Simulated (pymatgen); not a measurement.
# X-ray and neutron powder patterns of CaZnF₄

CaZnF₄, tetragonal, space group I4₁/a (No. 88); a = 5.323 Å and c = 11.012 Å. The two patterns below are simulations from the same structure, for X-rays of 0.7749 Å and neutrons of 2.41 Å (without magnetic scattering). The axis d doesn’t depend on the wavelength, so lines of the same planes stand at the same place.

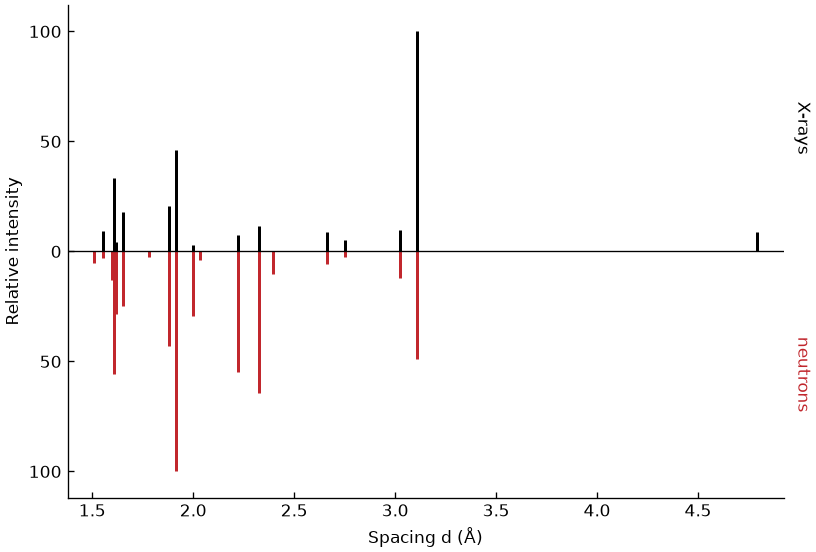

In the range that both cover, (112) (d = 3.107 Å) is the strongest line with X-rays and (204) (d = 1.913 Å) with neutrons. (204) goes from 46 % with X-rays to 100 % with neutrons. (112) goes from 100 % with X-rays to 49 % with neutrons. X-rays scatter from electrons, so Zn with 30 of them outweighs F with 9, and the atoms' scattering falls off towards small d. Neutrons scatter from nuclei, without such a fall-off, and with scattering lengths that have nothing to do with the number of electrons: 5.7 fm for Zn, 4.7 fm for Ca and 5.7 fm for F. Both patterns are scaled to their strongest line in the range shown; lines under about 2 % are missing.

Run times and hardware (pymatgen, CaZnF4), all on 1 thread of Arm Neoverse V2, shared host:

| run | wall time |
| --- | --- |
| X-ray powder pattern | 1.4 s |
| neutron powder pattern | 1.3 s |
